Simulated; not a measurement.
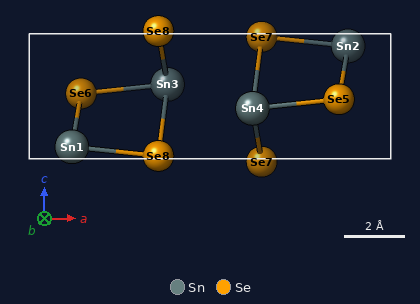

Fig. 1: The input geometry (ball-and-stick view of the cell of the calculation, along the b axis; atoms are numbered from 1 in the order of the input). An atom can appear more than once, as a periodic image.

## Run report: SnSe, single-point calculation

SnSe (Pnma, 8 atoms in the cell), computed with DFT, PBE, dispersion d3bj, plane waves, PAW, no spin polarisation.

The structure derives from an entry of the Crystallography Open Database. Figures and captions count atoms from 1; the log counts them from 0 in places.

The input:
```yaml
crystal:
  lattice:
    - [12.0577963413, 0.0, 0.0]
    - [0.0, 4.3755937276, 0.0]
    - [0.0, 0.0, 4.1689762909]
  atoms:
    - { symbol: Sn, position: [0.1176558967, 0.25, 0.0960558245] }
    - { symbol: Sn, position: [0.8823441033, 0.75, 0.9039441755] }
    - { symbol: Sn, position: [0.3823441033, 0.75, 0.5960558245] }
    - { symbol: Sn, position: [0.6176558967, 0.25, 0.4039441755] }
    - { symbol: Se, position: [0.856994152, 0.25, 0.4769926796] }
    - { symbol: Se, position: [0.143005848, 0.75, 0.5230073204] }
    - { symbol: Se, position: [0.643005848, 0.75, 0.9769926796] }
    - { symbol: Se, position: [0.356994152, 0.25, 0.0230073204] }
basis:
  ecutwfc: 420
kpoints:
  mp_grid: { grid: [4, 8, 8] }
hamiltonian:
  xc: pbe
  dispersion: d3bj
scf:
  occupations: { method: gaussian, width: 0.05 }
  n_extra_bands: 4
  convergence: { dr2_threshold: 0.0001 }
  mixing: { preconditioner: local_kerker }
output:
  forces: true
  eigenvalues: true
  stress: true
```

Hardware: 2 threads of Arm Neoverse V2, 24 GiB of memory available, shared host.

Launch command:
```bash
dft run input.yaml --threads 2 --pin off --max-ram 5120MiB --backend cpu --events-out ev --progress --plain --runs-dir out
```

Output:
```
Warning: scf.convergence.dr2_threshold = 1e-4 eV is looser than this run's default, which is 1e-7 eV or tighter. The error in the forces grows as the threshold's square root, so leave the key out unless less accurate forces are enough
Warning: output.stress: scf.convergence.dr2_threshold = 1e-4 eV is looser than the 8e-10 eV advised for a printed stress (1e-10 eV for each atom of the cell: 8). What an SCF threshold leaves in a stress goes as its square root, and in the free energy as the threshold itself, and one threshold admits the most on a small cell: of the crystals measured, under no hybrid functional and no lock of the moments, on runs that ended without the residual-converged pass, on stresses that held no estimate of that error, the worst erred by over 100 MPa in a component at 1e-7 eV an atom and by under 5 at 1e-10. Set scf.convergence.dr2_threshold to 8e-10 eV or tighter. The threshold is an SCF's pass mark: one that does not reach it within its budget of iterations ends unconverged, or closes short of it on a stop that the run arms, and scf.convergence.dr2_threshold's page says what that costs each kind of run
scf.n_extra_bands = 4 over 60 filled bands (N_el = 120.0): the run solves 64 bands
Engine: dft, aarch64-unknown-linux-gnu
Pseudopotentials: kind: paw
Pseudopotential: Sn, paw, valence charge 14, recommended cutoff 420 eV (normal), Sn.paw
Pseudopotential: Se, paw, valence charge 16, recommended cutoff 420 eV (normal), Se.paw
Functional definition: PBE
  parameter kappa = 0.804
  parameter beta = 0.06672455060314922
  exchange = pbe_x(kappa = kappa, mu = beta*pi^2/3)
  correlation = pbe_c(beta = beta)
Crystal: 8 atoms, lattice volume = 219.955 Å³
Basis set: ecut = 420 eV, 4271 PW (Γ), exchange–correlation on 162×60×60 points (8 copies of the dense FFT grid, shifted against one another)
Bands: 64, of which v1, the nominal top of the filled ones, is band 60 counted from 1 (59 counted from 0)
Symmetry: 8 space group operations
Space group: Pnma (ITA 62), of the structure as read, at distance tolerance 6.0e-5 Å
k-points: 75 of 256
Non-local potential: Sn, projectors of the file, l = 0: 2, l = 1: 2, l = 2: 2, l = 3: 2
Non-local potential: Se, projectors of the file, l = 0: 2, l = 1: 2, l = 2: 3, l = 3: 1
PAW form: soft (Blöchl's): semilocal exchange-correlation on the pseudo side does not see the compensation charge
PAW one-centre angular grid: Sn, 590 points (default); XC on 64 Gauss nodes
PAW one-centre angular grid: Se, 590 points (default); XC on 64 Gauss nodes
Initial density: superposition of atomic densities (neutral atoms: chi_scale 0, normalization atom), corrected by the library's trained network
Initial wavefunctions: pseudopotential atomic-orbital guess
Functional: x = pbe(κ = 0.804, μ = 0.2195149727645171), c = pbe(β = 0.06672455060314922)
SCF iter   1: F=—  HF=-45979.252439 eV  |F-HF|=—  |Δ(HF+E_count)|=         —  Δρ=1.30e-3  dr2=3.62e-3  ethr=1.77e-3  ⟨swp⟩=6.0  Hψ=18590  notcnv=0
SCF iter   2: F=—  HF=-45979.249916 eV  |F-HF|=—  |Δ(HF+E_count)|=   2.52e-3  Δρ=7.60e-4  dr2=1.27e-3  ethr=3.02e-6  ⟨swp⟩=2.1  Hψ=10573  notcnv=0
SCF iter   3: F=—  HF=-45979.250186 eV  |F-HF|=—  |Δ(HF+E_count)|=   2.69e-4  Δρ=2.64e-4  dr2=1.04e-4  ethr=1.06e-6  ⟨swp⟩=2.0  Hψ=9300  notcnv=0
iter 4 did not close the SCF: its close was put off for the readings that it lacked (scf_convergence_deferred on its scf_iter line)
SCF iter   4: F=-45979.250115 eV  HF=-45979.250140 eV  |F-HF|=2.50e-5  |Δ(HF+E_count)|=   4.53e-5  Δρ=1.14e-4  dr2=1.64e-5  ethr=8.64e-8  ⟨swp⟩=2.0  Hψ=9300  notcnv=0
iter 5 did not close the SCF: its close was put off for the readings that it lacked (scf_convergence_deferred on its scf_iter line)
SCF iter   5: F=-45979.250126 eV  HF=-45979.250128 eV  |F-HF|=1.71e-6  |Δ(HF+E_count)|=   1.27e-5  Δρ=1.89e-5  dr2=7.65e-7  ethr=1.36e-8  ⟨swp⟩=2.0  Hψ=7800  notcnv=0
SCF iter   6: F=-45979.250127 eV  HF=-45979.250127 eV  |F-HF|=6.79e-8  |Δ(HF+E_count)|=   7.22e-7  Δρ=5.70e-6  dr2=6.40e-8  ethr=6.37e-10  ⟨swp⟩=1.0  Hψ=14400  notcnv=0
SCF 1 converged in 6 iterations: F = -45979.250127 eV  dr2 = 6.40e-8
  greatest PAW one-centre occupation: 1.000 electrons in one spin orbital (limit 2), on the Se atom at site 5 (counted from 0), in its partial waves of l = 2
```

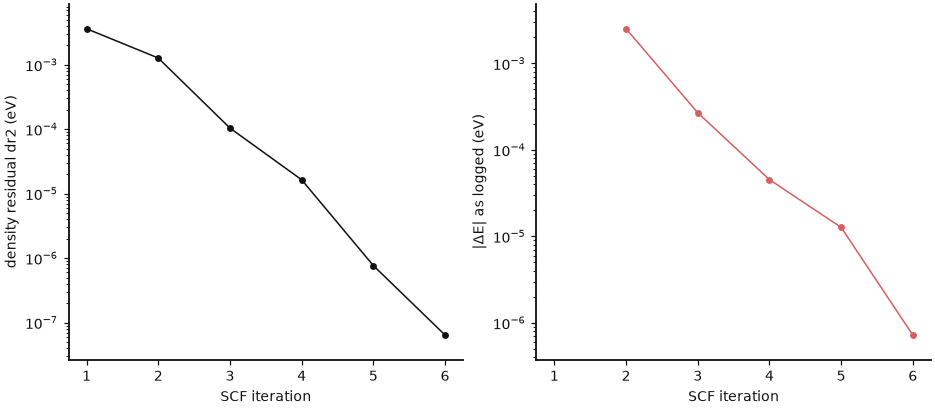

Fig. 2: Convergence of the self-consistent field: density residual dr2 and size of the energy change against the SCF iteration. The residual falls at every step.

```
SCF converged after 6 iterations
Free energy (F): -45979.250127 eV
Harris-Foulkes:  -45979.250127 eV  (|F-HF|=6.79e-8)
Internal energy: -45979.250127 eV  (E = F + TS)
E sigma→0 (E₀):  -45979.250127 eV
Fermi energy:    8.794694 eV
--- Per-component energies (eV) ---
  E_band       = -1921.769337
  E_kinetic    = 1212.082738
  E_local      = -13377.937852  (includes V_loc(G=0)·N_el)
  E_nonlocal   = -2514.152070
  E_hartree    = 7030.706849
  E_xc         = -1948.647029
  E_vxc        = -777.349076  (∫ρ·V_xc dr)
  E_paw        = -24178.451889  (= ΣΔE_a)
  E_vpaw       = -525.850921  (= ΣTr[D̂ρ^β])
  E_aug_tail   = -0.002322  (compensation charges beyond the density's cutoff)
  E_ewald      = -12200.033928
  E_disp       = -2.814623  (pairwise vdW)
  E_smearing   = -0.000000  (= −TS)
  E_closure    = -0.000000  (closes the sum)
  Σ components = -45979.250127   (vs F -45979.250127, Δ=0.00e0)
--- Forces (eV/Å), atoms counted from 1 ---
  atom   1  Sn     0.30169293     0.00000000    -0.07506823
  atom   2  Sn    -0.30169293     0.00000000     0.07506823
  atom   3  Sn    -0.30169293     0.00000000    -0.07506823
  atom   4  Sn     0.30169293     0.00000000     0.07506823
  atom   5  Se    -0.26005223     0.00000000    -0.12184610
  atom   6  Se     0.26005223     0.00000000     0.12184610
  atom   7  Se     0.26005223     0.00000000    -0.12184610
  atom   8  Se    -0.26005223     0.00000000     0.12184610
  max |Σ_I F_I| component: 5.55e-17 eV/Å
--- Stress (GPa, compression-positive) ---
       -4.605458       0.000000       0.000000
        0.000000      -2.338166       0.000000
        0.000000       0.000000       0.662665
  P = ⅓ Tr σ = -2.0937 GPa (-20.937 kbar)
--- Band table (eV; the first three rows and the last of 75) ---
  k-point 0: bands = ["-38.6816", "-38.6815", "-38.6815", "-38.6815", "-38.6800", "-38.6800", "-38.6799", "-38.6799", "-38.6659", "-38.6659", "-38.6658", "-38.6658", "-38.6512", "-38.6511", "-38.6511", "-38.6510", "-38.6484", "-38.6483", "-38.6482", "-38.6482", "-12.7867", "-12.7834", "-12.7799", "-12.7734", "-12.7707", "-12.7703", "-12.7686", "-12.7683", "-12.7669", "-12.7663", "-12.7642", "-12.7576", "-12.7575", "-12.7568", "-12.7477", "-12.7420", "-12.7377", "-12.7330", "-12.7254", "-12.7189", "-4.8969", "-4.5933", "-4.0580", "-3.6456", "1.8089", "2.8017", "3.0872", "3.5632", "4.0744", "5.0093", "5.4680", "5.8757", "5.9255", "6.0152", "6.1059", "6.5602", "7.1141", "7.1325", "7.8816", "8.0289", "9.0951", "11.6143", "11.7676", "11.8955"]
  k-point 1: bands = ["-38.6816", "-38.6815", "-38.6815", "-38.6815", "-38.6800", "-38.6800", "-38.6799", "-38.6799", "-38.6659", "-38.6659", "-38.6658", "-38.6658", "-38.6512", "-38.6511", "-38.6511", "-38.6510", "-38.6484", "-38.6483", "-38.6482", "-38.6482", "-12.7860", "-12.7811", "-12.7783", "-12.7736", "-12.7705", "-12.7702", "-12.7701", "-12.7681", "-12.7666", "-12.7653", "-12.7618", "-12.7584", "-12.7579", "-12.7574", "-12.7481", "-12.7428", "-12.7375", "-12.7333", "-12.7252", "-12.7192", "-4.8227", "-4.5265", "-4.0241", "-3.6334", "1.6032", "2.6429", "2.8349", "3.3590", "4.0060", "5.1299", "5.5797", "5.8171", "6.0264", "6.1848", "6.3179", "6.6376", "7.1032", "7.4606", "7.8338", "8.1159", "8.9867", "11.0295", "11.8434", "11.8591"]
  k-point 2: bands = ["-38.6815", "-38.6815", "-38.6815", "-38.6815", "-38.6800", "-38.6800", "-38.6799", "-38.6799", "-38.6659", "-38.6659", "-38.6658", "-38.6658", "-38.6511", "-38.6511", "-38.6511", "-38.6510", "-38.6484", "-38.6483", "-38.6482", "-38.6482", "-12.7841", "-12.7768", "-12.7758", "-12.7736", "-12.7731", "-12.7721", "-12.7692", "-12.7682", "-12.7678", "-12.7606", "-12.7589", "-12.7585", "-12.7584", "-12.7559", "-12.7487", "-12.7446", "-12.7368", "-12.7337", "-12.7247", "-12.7200", "-4.6163", "-4.3408", "-3.9544", "-3.6213", "1.1647", "2.1036", "2.2850", "2.8979", "4.1820", "5.4754", "5.8678", "5.8958", "6.2895", "6.5301", "6.5893", "6.8209", "7.5303", "7.6534", "7.9834", "7.9999", "9.1328", "9.9648", "10.7382", "10.7983"]
  k-point 74: bands = ["-38.6814", "-38.6814", "-38.6814", "-38.6814", "-38.6800", "-38.6800", "-38.6800", "-38.6800", "-38.6659", "-38.6659", "-38.6659", "-38.6659", "-38.6510", "-38.6510", "-38.6510", "-38.6510", "-38.6483", "-38.6483", "-38.6483", "-38.6483", "-12.7883", "-12.7883", "-12.7883", "-12.7883", "-12.7706", "-12.7706", "-12.7706", "-12.7706", "-12.7607", "-12.7607", "-12.7607", "-12.7607", "-12.7389", "-12.7389", "-12.7389", "-12.7389", "-12.7307", "-12.7307", "-12.7307", "-12.7307", "-3.6507", "-3.6507", "-3.6507", "-3.6507", "2.1067", "2.1067", "2.1067", "2.1067", "4.0645", "4.0645", "4.0645", "4.0645", "4.9007", "4.9007", "4.9007", "4.9007", "6.9507", "6.9507", "6.9507", "6.9507", "10.8336", "10.8336", "10.8336", "10.8336"]
```

Key numbers:

| quantity | value |
| --- | --- |
| outcome | converged |
| space group (tolerance 0.01 Å) | Pnma (62) |
| electrons treated | 120 |
| free energy | −45979.2501 eV |
| Fermi energy | 8.795 eV |
| gap on the k-point mesh | 0.39 eV |
| pressure | −2.09 GPa |
| largest force (length of the vector) | 0.311 eV/Å |
| wall time | 29 s (CPU time 57 s) |
| peak memory | 0.98 GiB |

Notes:

Settings chosen away from the usual ones: scf.n_extra_bands set to 4; scf.convergence.dr2_threshold set to 0.0001; scf.mixing.preconditioner set to local_kerker. These settings are looser than, or depart from, a standard set-up, so the numbers are not reference values for this system. Warnings of the run: the SCF threshold is loose for the printed forces; the SCF threshold is looser than advised for the printed stress. So coarse a mesh can miss the band edges, so the true gap of this method can be much smaller, or zero.
